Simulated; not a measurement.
# Electron–phonon coupling of Pt on finer and finer meshes

Pt, cubic, space group Fm3̄m (No. 225), with a = 3.971 Å. Computed with PBE. λ is the coupling constant of electrons and phonons, and the mesh of the coupling is the one on which the scattering of electrons was summed.

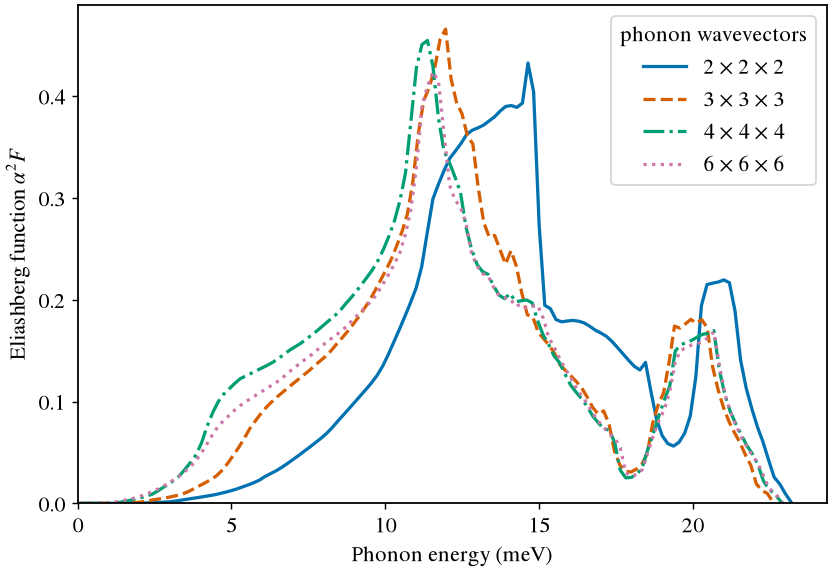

| phonon wavevectors | k-points | mesh of the coupling | λ | resistivity at 300 K (μΩ cm) |
| --- | --- | --- | --- | --- |
| 2 × 2 × 2 | 8 × 8 × 8 | 12 × 12 × 12 | 0.451 | 7.95 |
| 3 × 3 × 3 | 9 × 9 × 9 | 16 × 16 × 16 | 0.528 | 9.60 |
| 4 × 4 × 4 | 12 × 12 × 12 | 20 × 20 × 20 | 0.615 | 9.90 |
| 6 × 6 × 6 | 18 × 18 × 18 | 24 × 24 × 24 | 0.559 | 9.39 |

From the coarsest to the finest set of meshes λ goes from 0.451 to 0.559; the last step changes it by 9.1 %. The meshes of electrons and phonons grow together, so the change belongs to both. How far the last value still is from that of endlessly fine meshes can't be read off these runs.

Spin–orbit coupling is left out; with Pt in the crystal it can change these values noticeably.

Run times and hardware (DFPT phonons and electron-phonon coupling, PBE, Pt, 1 atom, cutoff 420 eV), all on 4 threads of Intel Xeon Platinum 8375C at 2.90GHz (Ice Lake), shared host:

| k-mesh | q-mesh | dense mesh | wall time |
| --- | --- | --- | --- |
| 8×8×8 | 2×2×2 | 12×12×12 | 42 s |
| 9×9×9 | 3×3×3 | 16×16×16 | 1.8 min |
| 12×12×12 | 4×4×4 | 20×20×20 | 4.9 min |
| 18×18×18 | 6×6×6 | 24×24×24 | 23 min |
